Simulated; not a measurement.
## Run report: Y2Au, geometry relaxation (part 1 of 2)

Y2Au (Pnma, 12 atoms in the cell), computed with DFT r2SCAN, scalar-relativistic, plane waves, PAW, no spin polarisation.

The structure derives from a Materials Project entry. It belongs to a series of runs on one base structure; here: Lu -> Y on all its sites, cell and atoms relaxed. Figures and captions count atoms from 1; the log counts them from 0 in places.

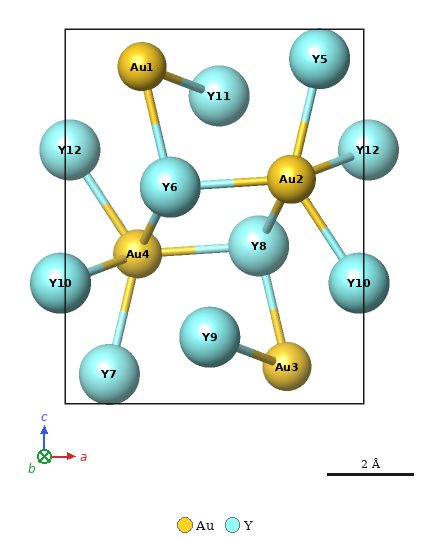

Figure 1. The input geometry (ball-and-stick view of the cell of the calculation, along the b axis; atoms are numbered from 1 in the order of the input). Near neighbours in the crystal (not all of them lie inside the picture): Au has 7 Y at 2.84 to 3.10 Å; Y has 4 Au at 2.84 to 2.98 Å; Y has 3 Au at 2.90 to 3.10 Å.

## Input
```yaml
crystal:
  lattice:
    - [6.9909320954, 0.0, 0.0]
    - [0.0, 4.8506348154, 0.0]
    - [0.0, 0.0, 8.7691395435]
  atoms:
    - { symbol: Au, position: [0.2573553168, 0.25, 0.9003917922] }
    - { symbol: Au, position: [0.7573553168, 0.25, 0.5996082078] }
    - { symbol: Au, position: [0.7426446832, 0.75, 0.0996082078] }
    - { symbol: Au, position: [0.2426446832, 0.75, 0.4003917922] }
    - { symbol: "Y", position: [0.8520672138, 0.25, 0.9215840544] }
    - { symbol: "Y", position: [0.3520672138, 0.25, 0.5784159456] }
    - { symbol: "Y", position: [0.1479327862, 0.75, 0.0784159456] }
    - { symbol: "Y", position: [0.6479327862, 0.75, 0.4215840544] }
    - { symbol: "Y", position: [0.4842901152, 0.25, 0.1778702357] }
    - { symbol: "Y", position: [0.9842901152, 0.25, 0.3221297643] }
    - { symbol: "Y", position: [0.5157098848, 0.75, 0.8221297643] }
    - { symbol: "Y", position: [0.0157098848, 0.75, 0.6778702357] }
basis:
  ecutwfc: 500
kpoints:
  mp_grid: { grid: [6, 6, 4] }
hamiltonian:
  xc: r2scan
scf:
  occupations: { method: gaussian, width: 0.05 }
output:
  forces: true
  stress: true
  eigenvalues: true
relax:
  adjacent_minimum: "off"
  f_tol: 0.01
  max_steps: 50
  cell: { stress_tol: 0.1 }
```

Hardware: 8 threads of Arm Neoverse V2, 24 GiB of memory available, shared host.

Run as:
```bash
dft run input.yaml --threads 8 --pin off --max-ram 14336MiB --backend cpu --events-out ev --progress --plain --runs-dir out
```

## Output
```
Engine: dft, aarch64-unknown-linux-gnu
Pseudopotentials: kind: paw
Pseudopotential: Au, paw, valence charge 19, recommended cutoff 500 eV (meta_gga), Au.paw
Pseudopotential: Y, paw, valence charge 11, recommended cutoff 500 eV (meta_gga), Y.paw
Functional definition: r2SCAN
  parameter k0 = 0.174
  parameter k1 = 0.065
  parameter a1 = 4.9479
  exchange = r2scan_x(k0 = k0, k1 = k1, a1 = a1)
  correlation = r2scan_c
Crystal: 12 atoms, lattice volume = 297.366 Å³
Basis set: ecut = 500 eV, 7547 PW (Γ), exchange–correlation on 216×144×256 points (64 copies of the dense FFT grid, shifted against one another)
Bands: 99, of which v1, the nominal top of the filled ones, is band 82 counted from 1 (81 counted from 0)
Symmetry: 8 space group operations
Space group: Pnma (ITA 62), of the structure as read, at distance tolerance 6.7e-5 Å
k-points: 48 of 144
Non-local potential: Au, projectors of the file, l = 0: 3, l = 1: 2, l = 2: 2, l = 3: 1
Non-local potential: Y, projectors of the file, l = 0: 3, l = 1: 2, l = 2: 2, l = 3: 1
PAW form: soft (Blöchl's): semilocal exchange-correlation on the pseudo side does not see the compensation charge
PAW frozen core: Au, regenerated for the run's functional (the file was generated under x = pbe(κ = 0.804, μ = 0.2195149727645171), c = pbe(β = 0.06672455060314922))
PAW frozen core: Y, regenerated for the run's functional (the file was generated under x = pbe(κ = 0.804, μ = 0.2195149727645171), c = pbe(β = 0.06672455060314922))
PAW one-centre angular grid: Au, 590 points (default); XC on 160 Gauss nodes
PAW one-centre angular grid: Y, 590 points (default); XC on 160 Gauss nodes
Initial density: superposition of atomic densities (neutral atoms: chi_scale 0, normalization atom), corrected by the library's trained network
Initial wavefunctions: pseudopotential atomic-orbital guess
Functional: x = r2scan, c = r2scan; τ floored in thin density (d = 2e-4 eV/Å³)
SCF iter   1: F=—  HF=-83539.952802 eV  |F-HF|=—  |Δ(HF+E_count)|=         —  Δρ=1.02e-2  dr2=5.95e-1  dr2_τ=1.45e-1  ethr=1.77e-3  ⟨swp⟩=5.5  Hψ=16138  notcnv=0  defer=28
preconditioner: auto → Kerker (q_TF=auto, 2.471 Å⁻¹)  [metal: Δε(μ)=0.011 eV  Ē_g=5.861 eV  σ=0.050 eV  W_gap=0.13  n_scr=72 (ndim 8)  ℏωp=17.8 eV  f_vac=0.000  D(μ)=11.39/eV (n_scr^D=78)]
SCF iter   2: F=—  HF=-83540.219218 eV  |F-HF|=—  |Δ(HF+E_count)|=   2.66e-1  Δρ=4.90e-3  dr2=1.36e-1  dr2_τ=1.03e-2  ethr=3.63e-4  ⟨swp⟩=2.0  Hψ=7508  notcnv=0  defer=367
SCF iter   3: F=—  HF=-83540.209630 eV  |F-HF|=—  |Δ(HF+E_count)|=   9.59e-3  Δρ=2.23e-3  dr2=2.31e-2  dr2_τ=1.10e-3  ethr=8.28e-5  ⟨swp⟩=2.0  Hψ=6353  notcnv=0  defer=367
SCF iter   4: F=—  HF=-83540.209574 eV  |F-HF|=—  |Δ(HF+E_count)|=   5.59e-5  Δρ=5.03e-4  dr2=9.59e-4  dr2_τ=3.14e-5  ethr=1.41e-5  ⟨swp⟩=2.1  Hψ=6351  notcnv=0  defer=367
SCF iter   5: F=—  HF=-83540.209871 eV  |F-HF|=—  |Δ(HF+E_count)|=   2.97e-4  Δρ=1.35e-4  dr2=4.57e-5  dr2_τ=2.49e-6  ethr=5.85e-7  ⟨swp⟩=2.0  Hψ=7060  notcnv=0  defer=367
SCF iter   6: F=—  HF=-83540.210412 eV  |F-HF|=—  |Δ(HF+E_count)|=   5.41e-4  Δρ=3.46e-5  dr2=6.62e-6  dr2_τ=2.22e-7  ethr=2.79e-8  ⟨swp⟩=2.1  Hψ=7982  notcnv=0  defer=367
SCF iter   7: F=—  HF=-83540.210414 eV  |F-HF|=—  |Δ(HF+E_count)|=   2.08e-6  Δρ=9.08e-6  dr2=5.57e-7  dr2_τ=3.69e-8  ethr=4.03e-9  ⟨swp⟩=2.0  Hψ=6104  notcnv=0  defer=367
SCF iter   8: F=-83540.210414 eV  HF=-83540.210414 eV  |F-HF|=1.74e-8  |Δ(HF+E_count)|=   5.90e-8  Δρ=3.08e-6  dr2=5.37e-8  dr2_τ=1.03e-9  ethr=6.10e-11  ⟨swp⟩=10.9  Hψ=18282  notcnv=0
SCF 1 converged in 8 iterations: F = -83540.210414 eV  dr2 = 5.37e-8
  greatest PAW one-centre occupation: 1.003 electrons in one spin orbital (limit 2), on the Au atom at site 3 (counted from 0), in its partial waves of l = 0
relax step   1: F+E_penalty+E_count = -83540.21041399 eV  Δ(F+E_penalty+E_count) = +0.000e0 eV  max|allowed force component| = 2.166e-1 eV/Å  Δτ_max = 0.0000 Å  P = +5.113 GPa  Ω = 297.366 Å³  (8 SCF iters, dr2 threshold 1.00e-7 eV, accepted)
Crystal: 12 atoms, lattice volume = 338.084 Å³
Basis set: ecut = 500 eV, 8585 PW (Γ), exchange–correlation on 216×144×256 points (64 copies of the dense FFT grid, shifted against one another)
Initial density: handed on by an earlier stage of this run
Initial wavefunctions: those handed on with the density
iter 1 solved again at ethr=2.56e-3 eV; its pass at ethr=3.10e-3 eV (dr2=4.20e0 eV) is discarded
SCF iter   1: F=—  HF=-83535.412966 eV  |F-HF|=—  |Δ(HF+E_count)|=         —  Δρ=2.36e-2  dr2=4.21e0  dr2_τ=7.45e0  ethr=2.56e-3  ⟨swp⟩=1.4  Hψ=25060  notcnv=0
preconditioner: auto → Kerker (q_TF=auto, 2.418 Å⁻¹)  [metal: Δε(μ)=0.007 eV  Ē_g=5.651 eV  σ=0.050 eV  W_gap=0.08  n_scr=76 (ndim 8)  ℏωp=16.7 eV  f_vac=0.000  D(μ)=14.92/eV (n_scr^D=122)]
SCF iter   2: F=—  HF=-83540.300957 eV  |F-HF|=—  |Δ(HF+E_count)|=    4.89e0  Δρ=1.07e-2  dr2=8.35e-1  dr2_τ=9.22e-2  ethr=2.56e-3  ⟨swp⟩=2.2  Hψ=7181  notcnv=0
SCF iter   3: F=—  HF=-83540.160028 eV  |F-HF|=—  |Δ(HF+E_count)|=   1.41e-1  Δρ=4.86e-3  dr2=1.96e-1  dr2_τ=1.10e-2  ethr=5.09e-4  ⟨swp⟩=2.7  Hψ=7384  notcnv=0  defer=369
SCF iter   4: F=—  HF=-83540.131157 eV  |F-HF|=—  |Δ(HF+E_count)|=   2.89e-2  Δρ=9.66e-4  dr2=5.71e-3  dr2_τ=2.67e-4  ethr=1.20e-4  ⟨swp⟩=2.0  Hψ=6462  notcnv=0  defer=369
SCF iter   5: F=—  HF=-83540.130995 eV  |F-HF|=—  |Δ(HF+E_count)|=   1.62e-4  Δρ=3.00e-4  dr2=6.86e-4  dr2_τ=3.83e-5  ethr=3.48e-6  ⟨swp⟩=2.0  Hψ=6016  notcnv=0  defer=369
SCF iter   6: F=—  HF=-83540.131509 eV  |F-HF|=—  |Δ(HF+E_count)|=   5.14e-4  Δρ=9.92e-5  dr2=5.59e-5  dr2_τ=3.86e-6  ethr=4.18e-7  ⟨swp⟩=2.0  Hψ=6563  notcnv=0  defer=369
SCF iter   7: F=—  HF=-83540.131506 eV  |F-HF|=—  |Δ(HF+E_count)|=   3.66e-6  Δρ=2.69e-5  dr2=4.59e-6  dr2_τ=1.58e-7  ethr=3.41e-8  ⟨swp⟩=2.0  Hψ=6052  notcnv=0  defer=369
SCF iter   8: F=-83540.131507 eV  HF=-83540.131507 eV  |F-HF|=8.85e-8  |Δ(HF+E_count)|=   8.76e-7  Δρ=7.06e-6  dr2=1.75e-7  dr2_τ=2.91e-8  ethr=7.32e-10  ⟨swp⟩=10.9  Hψ=21823  notcnv=0
SCF 2 converged in 8 iterations: F = -83540.131507 eV  dr2 = 1.75e-7
relax step   2: F+E_penalty+E_count = -83540.13150676 eV  Δ(F+E_penalty+E_count) = +7.891e-2 eV  max|allowed force component| = 4.158e-1 eV/Å  Δτ_max = 0.1104 Å  P = -4.267 GPa  Ω = 338.084 Å³  energy of the carried Pulay correction = -1.059e-2 eV  (8 SCF iters, dr2 threshold 1.20e-6 eV, rejected (line search))
Crystal: 12 atoms, lattice volume = 319.126 Å³
Basis set: ecut = 500 eV, 8085 PW (Γ), exchange–correlation on 216×144×256 points (64 copies of the dense FFT grid, shifted against one another)
iter 1 solved again at ethr=6.67e-4 eV; its pass at ethr=3.10e-3 eV (dr2=1.09e0 eV) is discarded
SCF iter   1: F=—  HF=-83539.690842 eV  |F-HF|=—  |Δ(HF+E_count)|=         —  Δρ=1.18e-2  dr2=1.11e0  dr2_τ=2.19e0  ethr=6.67e-4  ⟨swp⟩=1.7  Hψ=21552  notcnv=0
preconditioner: auto → Kerker (q_TF=auto, 2.442 Å⁻¹)  [metal: Δε(μ)=0.008 eV  Ē_g=5.204 eV  σ=0.050 eV  W_gap=0.09  n_scr=72 (ndim 8)  ℏωp=17.1 eV  f_vac=0.000  D(μ)=10.67/eV (n_scr^D=76)]
SCF iter   2: F=—  HF=-83540.536453 eV  |F-HF|=—  |Δ(HF+E_count)|=   8.46e-1  Δρ=4.88e-3  dr2=1.73e-1  dr2_τ=2.07e-2  ethr=6.67e-4  ⟨swp⟩=2.2  Hψ=7349  notcnv=0
SCF iter   3: F=—  HF=-83540.514770 eV  |F-HF|=—  |Δ(HF+E_count)|=   2.17e-2  Δρ=1.96e-3  dr2=3.10e-2  dr2_τ=1.29e-3  ethr=1.06e-4  ⟨swp⟩=2.3  Hψ=6593  notcnv=0  defer=201
SCF iter   4: F=—  HF=-83540.510611 eV  |F-HF|=—  |Δ(HF+E_count)|=   4.16e-3  Δρ=4.15e-4  dr2=1.08e-3  dr2_τ=4.01e-5  ethr=1.89e-5  ⟨swp⟩=2.0  Hψ=6028  notcnv=0  defer=201
SCF iter   5: F=—  HF=-83540.510523 eV  |F-HF|=—  |Δ(HF+E_count)|=   8.76e-5  Δρ=1.20e-4  dr2=8.47e-5  dr2_τ=6.54e-6  ethr=6.60e-7  ⟨swp⟩=2.0  Hψ=6090  notcnv=0  defer=201
SCF iter   6: F=—  HF=-83540.510524 eV  |F-HF|=—  |Δ(HF+E_count)|=   1.02e-6  Δρ=3.22e-5  dr2=6.37e-6  dr2_τ=5.61e-7  ethr=5.17e-8  ⟨swp⟩=2.0  Hψ=6027  notcnv=0  defer=201
SCF iter   7: F=—  HF=-83540.511078 eV  |F-HF|=—  |Δ(HF+E_count)|=   5.53e-4  Δρ=1.03e-5  dr2=4.54e-7  dr2_τ=2.25e-8  ethr=3.89e-9  ⟨swp⟩=2.1  Hψ=6646  notcnv=0  defer=208
SCF iter   8: F=—  HF=-83540.511078 eV  |F-HF|=—  |Δ(HF+E_count)|=   2.13e-7  Δρ=2.78e-6  dr2=2.45e-8  dr2_τ=3.75e-9  ethr=2.77e-10  ⟨swp⟩=2.0  Hψ=6624  notcnv=0  defer=211
SCF iter   9: F=—  HF=-83540.511078 eV  |F-HF|=—  |Δ(HF+E_count)|=   1.54e-8  Δρ=7.35e-7  dr2=2.11e-9  dr2_τ=1.79e-10  ethr=1.49e-11  ⟨swp⟩=2.4  Hψ=7568  notcnv=0  defer=211
SCF iter  10: F=-83540.511078 eV  HF=-83540.511078 eV  |F-HF|=5.82e-11  |Δ(HF+E_count)|=   1.53e-9  Δρ=3.09e-7  dr2=4.03e-10  dr2_τ=4.78e-11  ethr=1.00e-12  ⟨swp⟩=10.3  Hψ=20239  notcnv=0
SCF 3 converged in 10 iterations: F = -83540.511078 eV  dr2 = 4.03e-10
relax step   3: F+E_penalty+E_count = -83540.51107787 eV  Δ(F+E_penalty+E_count) = -3.007e-1 eV  max|allowed force component| = 7.957e-2 eV/Å  Δτ_max = 0.0429 Å  P = -0.546 GPa  Ω = 319.126 Å³  energy of the carried Pulay correction = -5.831e-3 eV  (10 SCF iters, accepted)
Crystal: 12 atoms, lattice volume = 317.348 Å³
Basis set: ecut = 500 eV, 8049 PW (Γ), exchange–correlation on 216×144×256 points (64 copies of the dense FFT grid, shifted against one another)
iter 1 solved again at ethr=2.55e-5 eV; its pass at ethr=3.10e-3 eV (dr2=4.18e-2 eV) is discarded
SCF iter   1: F=—  HF=-83540.324299 eV  |F-HF|=—  |Δ(HF+E_count)|=         —  Δρ=2.95e-3  dr2=4.10e-2  dr2_τ=3.99e-1  ethr=2.55e-5  ⟨swp⟩=1.8  Hψ=20720  notcnv=0
preconditioner: auto → Kerker (q_TF=auto, 2.444 Å⁻¹)  [metal: Δε(μ)=0.003 eV  Ē_g=5.438 eV  σ=0.050 eV  W_gap=0.03  n_scr=72 (ndim 8)  ℏωp=17.2 eV  f_vac=0.000  D(μ)=10.61/eV (n_scr^D=72)]
SCF iter   2: F=—  HF=-83540.519473 eV  |F-HF|=—  |Δ(HF+E_count)|=   1.95e-1  Δρ=1.88e-3  dr2=1.40e-2  dr2_τ=7.26e-4  ethr=2.50e-5  ⟨swp⟩=2.0  Hψ=9120  notcnv=0
SCF iter   3: F=—  HF=-83540.517060 eV  |F-HF|=—  |Δ(HF+E_count)|=   2.41e-3  Δρ=3.27e-4  dr2=4.66e-4  dr2_τ=2.99e-4  ethr=8.52e-6  ⟨swp⟩=2.0  Hψ=6387  notcnv=0
SCF iter   4: F=—  HF=-83540.517665 eV  |F-HF|=—  |Δ(HF+E_count)|=   6.05e-4  Δρ=1.27e-4  dr2=5.41e-5  dr2_τ=4.42e-6  ethr=2.84e-7  ⟨swp⟩=2.0  Hψ=6386  notcnv=0
SCF iter   5: F=—  HF=-83540.517679 eV  |F-HF|=—  |Δ(HF+E_count)|=   1.38e-5  Δρ=4.62e-5  dr2=1.10e-5  dr2_τ=7.19e-7  ethr=3.30e-8  ⟨swp⟩=2.0  Hψ=6382  notcnv=0
SCF iter   6: F=-83540.517682 eV  HF=-83540.517682 eV  |F-HF|=1.53e-7  |Δ(HF+E_count)|=   3.57e-6  Δρ=1.36e-5  dr2=8.72e-7  dr2_τ=5.44e-8  ethr=7.32e-10  ⟨swp⟩=4.9  Hψ=21168  notcnv=0
SCF 4 converged in 6 iterations: F = -83540.517682 eV  dr2 = 8.72e-7
relax step   4: F+E_penalty+E_count = -83540.51768233 eV  Δ(F+E_penalty+E_count) = -6.604e-3 eV  max|allowed force component| = 4.016e-2 eV/Å  Δτ_max = 0.0234 Å  P = +0.030 GPa  Ω = 317.348 Å³  energy of the carried Pulay correction = -5.370e-3 eV  (6 SCF iters, dr2 threshold 1.20e-6 eV, accepted)
Crystal: 12 atoms, lattice volume = 317.429 Å³
Basis set: ecut = 500 eV, 8057 PW (Γ), exchange–correlation on 216×144×256 points (64 copies of the dense FFT grid, shifted against one another)
iter 1 solved again at ethr=7.78e-6 eV; its pass at ethr=3.10e-3 eV (dr2=1.28e-2 eV) is discarded
SCF iter   1: F=—  HF=-83540.455096 eV  |F-HF|=—  |Δ(HF+E_count)|=         —  Δρ=1.64e-3  dr2=1.31e-2  dr2_τ=1.26e-1  ethr=7.78e-6  ⟨swp⟩=2.9  Hψ=20691  notcnv=0
preconditioner: auto → Kerker (q_TF=auto, 2.444 Å⁻¹)  [metal: Δε(μ)=0.005 eV  Ē_g=5.457 eV  σ=0.050 eV  W_gap=0.06  n_scr=72 (ndim 8)  ℏωp=17.2 eV  f_vac=0.000  D(μ)=10.42/eV (n_scr^D=72)]
SCF iter   2: F=—  HF=-83540.519905 eV  |F-HF|=—  |Δ(HF+E_count)|=   6.48e-2  Δρ=1.14e-3  dr2=5.81e-3  dr2_τ=1.80e-4  ethr=7.78e-6  ⟨swp⟩=2.0  Hψ=8731  notcnv=0
SCF iter   3: F=—  HF=-83540.518790 eV  |F-HF|=—  |Δ(HF+E_count)|=   1.12e-3  Δρ=2.75e-4  dr2=2.12e-4  dr2_τ=6.62e-5  ethr=3.54e-6  ⟨swp⟩=2.0  Hψ=6389  notcnv=0
SCF iter   4: F=—  HF=-83540.518780 eV  |F-HF|=—  |Δ(HF+E_count)|=   9.95e-6  Δρ=6.56e-5  dr2=1.22e-5  dr2_τ=1.62e-6  ethr=1.29e-7  ⟨swp⟩=2.0  Hψ=6444  notcnv=0
SCF iter   5: F=—  HF=-83540.519304 eV  |F-HF|=—  |Δ(HF+E_count)|=   5.25e-4  Δρ=2.47e-5  dr2=2.90e-6  dr2_τ=4.01e-7  ethr=7.41e-9  ⟨swp⟩=2.0  Hψ=6390  notcnv=0
SCF iter   6: F=—  HF=-83540.519305 eV  |F-HF|=—  |Δ(HF+E_count)|=   3.75e-7  Δρ=6.88e-6  dr2=2.89e-7  dr2_τ=2.10e-8  ethr=1.77e-9  ⟨swp⟩=2.0  Hψ=6389  notcnv=0
SCF iter   7: F=-83540.519305 eV  HF=-83540.519305 eV  |F-HF|=2.33e-9  |Δ(HF+E_count)|=   7.17e-8  Δρ=3.45e-6  dr2=3.68e-8  dr2_τ=1.66e-9  ethr=6.15e-11  ⟨swp⟩=5.5  Hψ=16132  notcnv=0
SCF 5 converged in 7 iterations: F = -83540.519305 eV  dr2 = 3.68e-8
relax step   5: F+E_penalty+E_count = -83540.51930487 eV  Δ(F+E_penalty+E_count) = -1.623e-3 eV  max|allowed force component| = 8.541e-3 eV/Å  Δτ_max = 0.0121 Å  P = +0.004 GPa  Ω = 317.429 Å³  energy of the carried Pulay correction = -5.391e-3 eV  (7 SCF iters, dr2 threshold 1.01e-7 eV, accepted)
Basis set: ecut = 500 eV, 8057 PW (Γ), exchange–correlation on 216×160×288 points (64 copies of the dense FFT grid, shifted against one another)
Initial wavefunctions: pseudopotential atomic-orbital guess (no wavefunctions were taken with the density)
iter 1 solved again at ethr=2.99e-7 eV; its pass at ethr=3.10e-3 eV (dr2=4.91e-4 eV) is discarded
SCF iter   1: F=—  HF=-83540.475785 eV  |F-HF|=—  |Δ(HF+E_count)|=         —  Δρ=1.19e-3  dr2=1.06e-4  dr2_τ=5.96e-5  ethr=2.99e-7  ⟨swp⟩=3.0  Hψ=27491  notcnv=0
preconditioner: auto → Kerker (q_TF=auto, 2.444 Å⁻¹)  [metal: Δε(μ)=0.004 eV  Ē_g=5.459 eV  σ=0.050 eV  W_gap=0.04  n_scr=72 (ndim 8)  ℏωp=17.2 eV  f_vac=0.000  D(μ)=10.44/eV (n_scr^D=72)]
SCF iter   2: F=—  HF=-83540.511468 eV  |F-HF|=—  |Δ(HF+E_count)|=   3.57e-2  Δρ=6.01e-4  dr2=2.23e-5  dr2_τ=5.30e-4  ethr=6.49e-8  ⟨swp⟩=2.0  Hψ=7565  notcnv=0
SCF iter   3: F=—  HF=-83540.524836 eV  |F-HF|=—  |Δ(HF+E_count)|=   1.34e-2  Δρ=5.85e-5  dr2=7.74e-7  dr2_τ=4.71e-6  ethr=1.36e-8  ⟨swp⟩=2.0  Hψ=7949  notcnv=0
SCF iter   4: F=—  HF=-83540.525214 eV  |F-HF|=—  |Δ(HF+E_count)|=   3.79e-4  Δρ=8.32e-6  dr2=2.67e-7  dr2_τ=2.50e-8  ethr=4.72e-10  ⟨swp⟩=2.0  Hψ=7949  notcnv=0
SCF iter   5: F=—  HF=-83540.525215 eV  |F-HF|=—  |Δ(HF+E_count)|=   6.73e-7  Δρ=3.53e-6  dr2=5.67e-8  dr2_τ=2.15e-9  ethr=1.63e-10  ⟨swp⟩=2.0  Hψ=7159  notcnv=0
SCF iter   6: F=—  HF=-83540.525215 eV  |F-HF|=—  |Δ(HF+E_count)|=   2.80e-8  Δρ=1.64e-6  dr2=1.23e-8  dr2_τ=6.00e-10  ethr=3.46e-11  ⟨swp⟩=2.2  Hψ=6597  notcnv=0
SCF iter   7: F=—  HF=-83540.525215 eV  |F-HF|=—  |Δ(HF+E_count)|=   9.07e-9  Δρ=5.65e-7  dr2=1.47e-9  dr2_τ=2.56e-11  ethr=7.52e-12  ⟨swp⟩=2.0  Hψ=6390  notcnv=0
SCF iter   8: F=-83540.525215 eV  HF=-83540.525215 eV  |F-HF|=1.02e-10  |Δ(HF+E_count)|=   1.06e-9  Δρ=2.22e-7  dr2=2.21e-10  dr2_τ=3.37e-12  ethr=1.00e-12  ⟨swp⟩=4.1  Hψ=14420  notcnv=0
SCF 6 converged in 8 iterations: F = -83540.525215 eV  dr2 = 2.21e-10
relax step   6: F+E_penalty+E_count = -83540.52521493 eV  Δ(F+E_penalty+E_count) = -5.910e-3 eV  max|allowed force component| = 8.590e-3 eV/Å  Δτ_max = 0.0000 Å  P = +0.011 GPa  Ω = 317.429 Å³  stress off target by 4.00e-2 GPa  SCF on the basis re-selected at this cell (its energy is not comparable with the rows above)  (8 SCF iters)
```

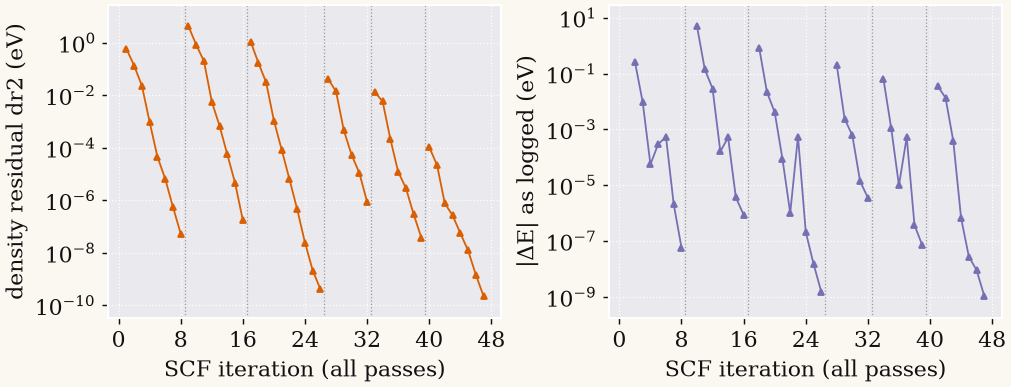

Figure 2. Convergence of the self-consistent field: density residual dr2 and size of the energy change against the SCF iteration. The dotted lines part the SCF passes of the relaxation: geometry steps, rejected trials and re-solves on a re-selected basis. The 6 passes take 6 to 10 iterations each, 47 in all.

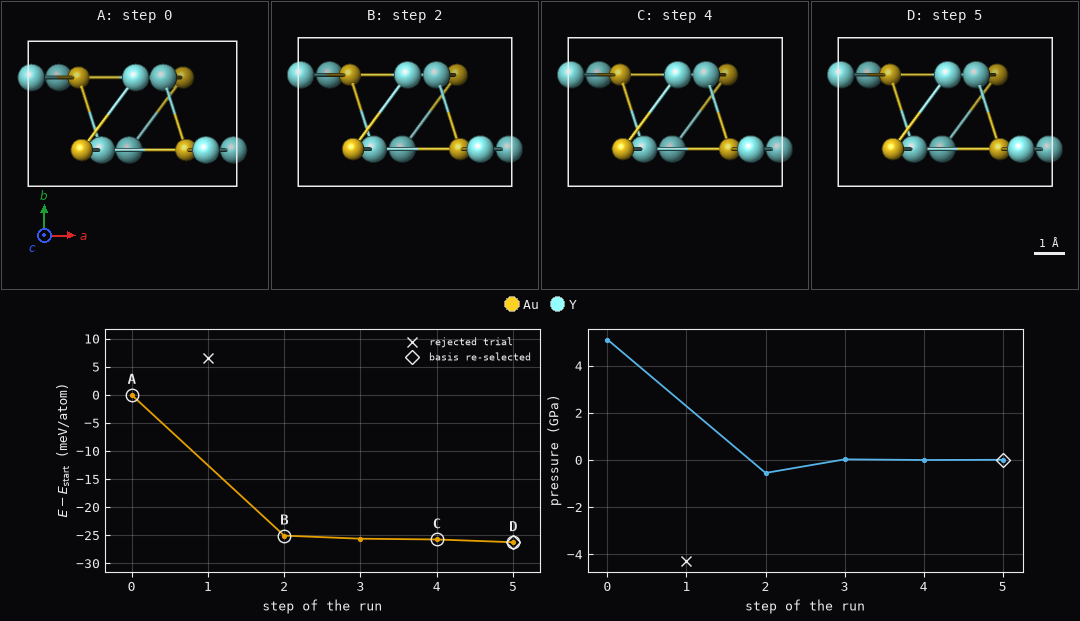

Figure 3. Frames of the relaxation (ball-and-stick view of the cell of the calculation, along the c axis) above the curves, on which the letters mark them (the first geometry is step 0 here and step 1 in the log).

Time and hardware: the r2SCAN cell relaxation behind this (12 atoms in its input) needed 2.3 min (wall time) on 8 threads of Arm Neoverse V2. The machine was shared, and the program was a development build.
